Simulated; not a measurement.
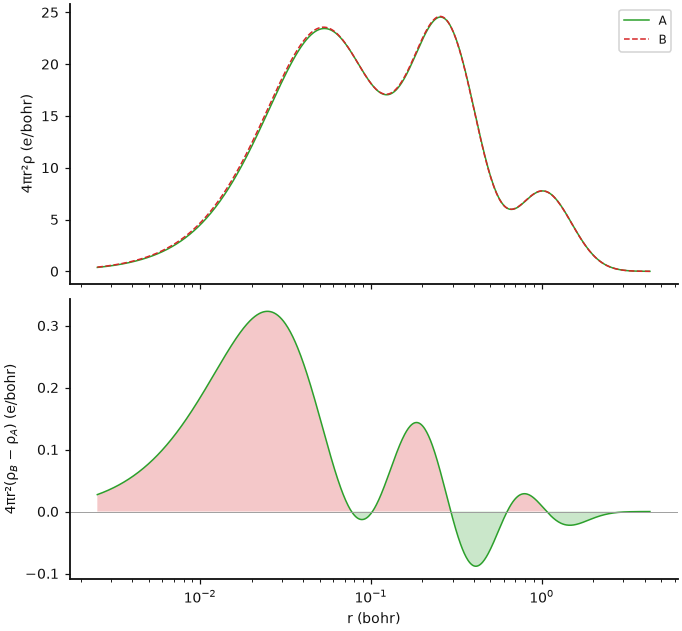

The calcium ion Ca²⁺ in [Ar] was computed with two values of the speed of light (atomic units): c = 137.036; c = 1370.36. The calculation used the in-house radial solver at this level: Dirac Kohn-Sham, PBE, spin-unpolarised, spherical densities, point nucleus.

The plot shows both radial densities and the radial density of run B less that of run A; on the logarithmic r axis, areas aren't charges.

### Which run is A and which is B? Where does the charge move?

A is c = 1370.36; B is c = 137.036. B holds 0.038 electrons more than A where the difference is positive (most at r = 0.025 bohr) and 0.038 electrons fewer where it is negative (most at r = 0.41 bohr), with no net change.

Two timed runs behind this needed 0.06 s of wall time each, on one thread (processor not recorded).
